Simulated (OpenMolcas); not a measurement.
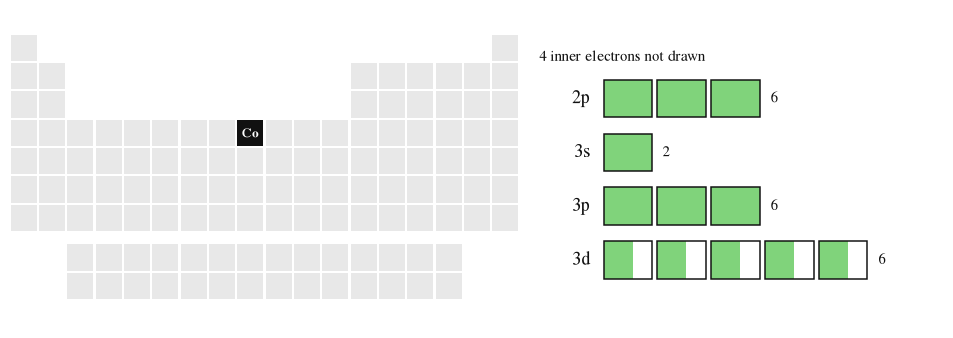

Fig. 1: Left, the place of cobalt in the periodic table; right, the outer shells of the leading configuration of the lowest level: a box for each of the 2l + 1 orbitals, shaded by the share of the shell that is filled, with the electron count at the right.

**Run report: Co³⁺, multiconfigurational calculation (part 1 of 2)**

System: Co³⁺, among 6 point charges of −1.5 e at 1.75 Å, octahedron (Oh), whose field is part of the energies.
Method: state-averaged CASSCF, active space 6 electrons in the shell 3d, basis ANO-RCC-VDZP, DKH2 scalar Hamiltonian, spin-orbit coupling by RASSI with atomic mean-field integrals (OpenMolcas).

Log (extracts):
```
--- SEWARD ---
Basis set label: CO.ANO-RCC...5S4P2D1F.

      Electronic valence basis set:
      ------------------
      Associated Effective Charge  27.000000 au
      Associated Actual Charge     27.000000 au
      Nuclear Model: Point charge

      Shell  nPrim  nBasis  Cartesian Spherical Contaminant
         s      21       5        X
         p      15       4        X
         d      10       2                 X
         f       6       1                 X
                  Relativistic Douglas-Kroll-Hess integrals:
                    - DKH order of Hamiltonian: 2
                    - DKH order of Properties : 0
                  Atomic mean-field integrals
--- RASSCF ---
Wave function specifications:
      -----------------------------

      Number of closed shell electrons          18
      Number of electrons in active shells       6
      Max number of holes in RAS1 space          0
      Max nr of electrons in RAS3 space          0
      Number of inactive orbitals                9
      Number of active orbitals                  5
      Number of secondary orbitals              20
      Spin quantum number                      2.0
      State symmetry                             1
Orbital specifications:
      -----------------------

      Symmetry species                           1   2
                                                ag  au
      Frozen orbitals                            0   0
      Inactive orbitals                          3   6
      Active orbitals                            5   0
      RAS1 orbitals                              0   0
      RAS2 orbitals                              5   0
      RAS3 orbitals                              0   0
      Secondary orbitals                         7  13
      Deleted orbitals                           0   0
      Number of basis functions                 15  19
      Number of CSFs                             5
      Number of root(s) required                 5
      Iter CI   SX   CI       RASSCF       Energy    max ROT     max BLB   max BLB  Level Ln srch  Step   QN
          iter iter root      energy       change     param      element    value   shift minimum  type update
 Nr of preliminary CI iterations:   1
      Total energies have been shifted. Add                -1000.00 au
        1   1    6    0  -397.69193183    0.00E+00  -1.65E-01*   6  13 1  5.03E-01*  0.23   0.00    SX    NO
        2   1    6    0  -397.97664678   -2.85E-01*  4.32E-02    6  12 2  3.14E-01*  0.66   0.00    SX    NO
        3   1    5    0  -398.01130503   -3.47E-02* -1.93E-02    5  11 2 -6.41E-02*  0.50   0.00    SX    NO
        4   1    5    0  -398.01470510   -3.40E-03*  6.72E-03    6  12 2  3.61E-02*  0.56   0.00    SX    NO
        5   1    5    0  -398.01526262   -5.58E-04*  1.98E-03    6  12 2 -1.17E-02*  0.54   0.73    QN   YES
        6   1    4    0  -398.01535806   -9.54E-05*  1.88E-04    6  13 1  5.16E-04*  0.54   1.01    QN   YES
        7   1    4    0  -398.01535836   -3.04E-07* -7.94E-05    6  13 1  1.42E-04*  0.54   1.42    LS   YES
        8   1    3    0  -398.01535839   -2.93E-08*  1.75E-05    4  11 1 -5.23E-05   0.54   1.00    QN   YES
        9   1    3    0  -398.01535839   -3.30E-09   4.10E-06    4  10 2 -1.00E-05   0.54   1.16    QN   YES
      Convergence after  9 iterations
       10   1    3    0  -398.01535839   -1.58E-10   4.10E-06    6  12 2 -3.10E-06   0.54   1.16    QN   YES
      Natural orbitals and occupation numbers for root  1
      sym 1:   1.000000   2.000000   1.000000   1.000000   1.000000
      Natural orbitals and occupation numbers for root  2
      sym 1:   1.000000   1.000000   1.000000   2.000000   1.000000
      Natural orbitals and occupation numbers for root  3
      sym 1:   2.000000   1.000000   1.000000   1.000000   1.000000
::    RASSCF root number  1 Total energy:  -1398.02489359
::    RASSCF root number  2 Total energy:  -1398.02489359
::    RASSCF root number  3 Total energy:  -1398.02489359
::    RASSCF root number  4 Total energy:  -1398.00105560
::    RASSCF root number  5 Total energy:  -1398.00105560
--- RASSCF ---
Wave function specifications:
      -----------------------------

      Number of closed shell electrons          18
      Number of electrons in active shells       6
      Max number of holes in RAS1 space          0
      Max nr of electrons in RAS3 space          0
      Number of inactive orbitals                9
      Number of active orbitals                  5
      Number of secondary orbitals              20
      Spin quantum number                      1.0
      State symmetry                             1
Orbital specifications:
      -----------------------

      Symmetry species                           1   2
                                                ag  au
      Frozen orbitals                            0   0
      Inactive orbitals                          3   6
      Active orbitals                            5   0
      RAS1 orbitals                              0   0
      RAS2 orbitals                              5   0
      RAS3 orbitals                              0   0
      Secondary orbitals                         7  13
      Deleted orbitals                           0   0
      Number of basis functions                 15  19
      Number of CSFs                            45
      Number of root(s) required                45
      Iter CI   SX   CI       RASSCF       Energy    max ROT     max BLB   max BLB  Level Ln srch  Step   QN
          iter iter root      energy       change     param      element    value   shift minimum  type update
 Nr of preliminary CI iterations:   1
      Total energies have been shifted. Add                -1000.00 au
        1   1    3    0  -397.83654962    0.00E+00   7.97E-03    8  15 1 -2.18E-02*  0.54   0.00    SX    NO
        2   1    5    0  -397.83728094   -7.31E-04*  1.33E-03    4  12 2 -1.66E-02*  0.52   0.00    SX    NO
        3   1    5    0  -397.83736009   -7.91E-05* -9.86E-04    8  15 1 -2.70E-03*  0.53   0.00    SX    NO
        4   1    4    0  -397.83737056   -1.05E-05*  2.79E-04    4  12 2 -2.08E-03*  0.52   0.00    SX    NO
        5   1    4    0  -397.83737209   -1.53E-06*  1.00E-04    4  12 2  5.62E-04*  0.52   0.73    QN   YES
        6   1    3    0  -397.83737238   -2.83E-07*  7.99E-06    4  12 2 -3.79E-05   0.52   1.02    QN   YES
        7   1    3    0  -397.83737238   -2.01E-09  -1.95E-06    4  12 2 -1.20E-05   0.52   1.28    QN   YES
      Convergence after  7 iterations
        8   1    3    0  -397.83737238   -1.13E-10  -1.95E-06    8  15 1  3.98E-07   0.52   1.28    QN   YES
      Natural orbitals and occupation numbers for root  1
      sym 1:   1.842588   1.519206   0.666756   1.418487   0.552964
      Natural orbitals and occupation numbers for root  2
      sym 1:   1.840704   1.666353   0.837727   1.269614   0.385603
      Natural orbitals and occupation numbers for root  3
      sym 1:   1.248424   1.686929   0.361719   1.840439   0.862489
::    RASSCF root number  1 Total energy:  -1397.91818444
::    RASSCF root number  2 Total energy:  -1397.91818444
::    RASSCF root number  3 Total energy:  -1397.91818444
::    RASSCF root number  4 Total energy:  -1397.90968460
::    RASSCF root number  5 Total energy:  -1397.90968460
::    RASSCF root number  6 Total energy:  -1397.90968460
::    RASSCF root number  7 Total energy:  -1397.90210955
::    RASSCF root number  8 Total energy:  -1397.90210955
::    RASSCF root number  9 Total energy:  -1397.90210955
::    RASSCF root number 10 Total energy:  -1397.89407242
::    RASSCF root number 11 Total energy:  -1397.89407242
::    RASSCF root number 12 Total energy:  -1397.88774237
::    RASSCF root number 13 Total energy:  -1397.88774237
::    RASSCF root number 14 Total energy:  -1397.88774237
::    RASSCF root number 15 Total energy:  -1397.88513440
::    RASSCF root number 16 Total energy:  -1397.88513440
::    RASSCF root number 17 Total energy:  -1397.88513440
::    RASSCF root number 18 Total energy:  -1397.87529290
::    RASSCF root number 19 Total energy:  -1397.87422502
::    RASSCF root number 20 Total energy:  -1397.87422502
::    RASSCF root number 21 Total energy:  -1397.87422502
::    RASSCF root number 22 Total energy:  -1397.87340430
::    RASSCF root number 23 Total energy:  -1397.87340430
::    RASSCF root number 24 Total energy:  -1397.87340430
::    RASSCF root number 25 Total energy:  -1397.86581754
::    RASSCF root number 26 Total energy:  -1397.86581754
::    RASSCF root number 27 Total energy:  -1397.85667302
::    RASSCF root number 28 Total energy:  -1397.85214572
::    RASSCF root number 29 Total energy:  -1397.85214572
::    RASSCF root number 30 Total energy:  -1397.85214572
--- RASSCF ---
Wave function specifications:
      -----------------------------

      Number of closed shell electrons          18
      Number of electrons in active shells       6
      Max number of holes in RAS1 space          0
      Max nr of electrons in RAS3 space          0
      Number of inactive orbitals                9
      Number of active orbitals                  5
      Number of secondary orbitals              20
      Spin quantum number                      0.0
      State symmetry                             1
Orbital specifications:
      -----------------------

      Symmetry species                           1   2
                                                ag  au
      Frozen orbitals                            0   0
      Inactive orbitals                          3   6
      Active orbitals                            5   0
      RAS1 orbitals                              0   0
      RAS2 orbitals                              5   0
      RAS3 orbitals                              0   0
      Secondary orbitals                         7  13
      Deleted orbitals                           0   0
      Number of basis functions                 15  19
      Number of CSFs                            50
      Number of root(s) required                50
      Iter CI   SX   CI       RASSCF       Energy    max ROT     max BLB   max BLB  Level Ln srch  Step   QN
          iter iter root      energy       change     param      element    value   shift minimum  type update
 Nr of preliminary CI iterations:   1
      Total energies have been shifted. Add                -1000.00 au
        1   1    3    0  -397.74879002    0.00E+00  -3.55E-03    6  13 1 -9.70E-03*  0.52   0.00    SX    NO
        2   1    5    0  -397.74897110   -1.81E-04* -6.49E-04    4  12 2 -8.08E-03*  0.51   0.00    SX    NO
        3   1    4    0  -397.74899141   -2.03E-05*  4.62E-04    4  12 2  1.31E-03*  0.51   0.00    SX    NO
        4   1    4    0  -397.74899422   -2.81E-06* -1.35E-04    4  12 2 -1.05E-03*  0.51   0.00    SX    NO
        5   1    4    0  -397.74899465   -4.31E-07* -4.99E-05    4  12 2  3.03E-04*  0.51   0.72    QN   YES
        6   1    3    0  -397.74899473   -8.41E-08*  3.46E-06    4  12 2 -1.83E-05   0.51   1.02    QN   YES
        7   1    3    0  -397.74899473   -4.60E-10  -8.66E-07    4  12 2 -5.64E-06   0.51   1.29    QN   YES
      Convergence after  7 iterations
        8   1    3    0  -397.74899473   -2.71E-11  -8.66E-07    6  13 1  1.18E-07   0.51   1.29    QN   YES
      Natural orbitals and occupation numbers for root  1
      sym 1:   0.139493   1.907004   1.907004   0.139493   1.907004
      Natural orbitals and occupation numbers for root  2
      sym 1:   0.285454   0.838150   1.762664   1.938043   1.175688
      Natural orbitals and occupation numbers for root  3
      sym 1:   0.349502   1.696734   1.244235   0.774065   1.935465
::    RASSCF root number  1 Total energy:  -1397.87717867
::    RASSCF root number  2 Total energy:  -1397.86398655
::    RASSCF root number  3 Total energy:  -1397.86398655
::    RASSCF root number  4 Total energy:  -1397.86398655
::    RASSCF root number  5 Total energy:  -1397.85112547
::    RASSCF root number  6 Total energy:  -1397.85112547
::    RASSCF root number  7 Total energy:  -1397.85112547
::    RASSCF root number  8 Total energy:  -1397.84172914
::    RASSCF root number  9 Total energy:  -1397.84172914
::    RASSCF root number 10 Total energy:  -1397.83787698
::    RASSCF root number 11 Total energy:  -1397.83412228
::    RASSCF root number 12 Total energy:  -1397.83353708
::    RASSCF root number 13 Total energy:  -1397.83353708
::    RASSCF root number 14 Total energy:  -1397.83353708
::    RASSCF root number 15 Total energy:  -1397.83175580
::    RASSCF root number 16 Total energy:  -1397.83175580
::    RASSCF root number 17 Total energy:  -1397.83175580
::    RASSCF root number 18 Total energy:  -1397.82210702
::    RASSCF root number 19 Total energy:  -1397.82210702
::    RASSCF root number 20 Total energy:  -1397.81484217
::    RASSCF root number 21 Total energy:  -1397.81484217
::    RASSCF root number 22 Total energy:  -1397.81484217
::    RASSCF root number 23 Total energy:  -1397.79462569
::    RASSCF root number 24 Total energy:  -1397.79462569
::    RASSCF root number 25 Total energy:  -1397.79462569
::    RASSCF root number 26 Total energy:  -1397.79435763
::    RASSCF root number 27 Total energy:  -1397.77382874
::    RASSCF root number 28 Total energy:  -1397.77382874
::    RASSCF root number 29 Total energy:  -1397.75375208
::    RASSCF root number 30 Total energy:  -1397.74876223
```

(Continued in part 2.) Outcome of the run: converged.

The OpenMolcas run behind this took 22 s on one thread of Arm Neoverse V1. The command was `OMP_NUM_THREADS=1 MOLCAS_MEM=1689 MOLCAS_PROJECT=a pymolcas a.inp > a.log`. The host was shared, so the time is rough.
